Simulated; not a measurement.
# Resistivity of Tl from phonon scattering

Tl in the hexagonal space group P6₃/mmc, a = 3.571 Å and c = 5.671 Å. Computed with PBE: phonons by linear response on 6 × 6 × 3 wavevectors and couplings interpolated to a 36 × 36 × 20 mesh, at the computed lattice constants.

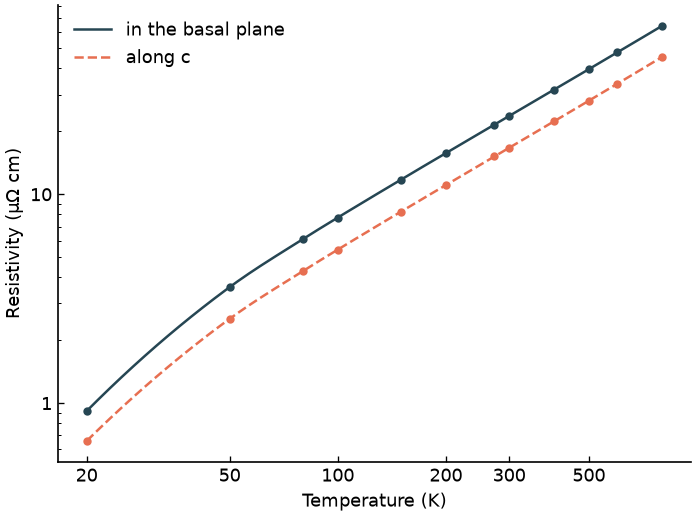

At 300 K scattering by phonons gives 23.7 μΩ cm in the basal plane and 16.7 μΩ cm along c. Above room temperature the resistivity in the basal plane rises as T to the power 1.01, in proportion to T, as the number of phonons does. Impurities, defects and surfaces, which add to the resistivity of a real sample, are left out.

Spin–orbit coupling is left out; with Tl in the crystal it can change these values noticeably.

Cost of the run (DFPT phonons and electron-phonon coupling, PBE, Tl, 2 atoms, k-mesh 18×18×9, cutoff 420 eV, q-mesh 6×6×3, dense mesh 36×36×20): 5.8 min of wall time on 1 × NVIDIA GB200 (shared by up to 2 runs) with 16 threads of Arm Neoverse V2, shared host.
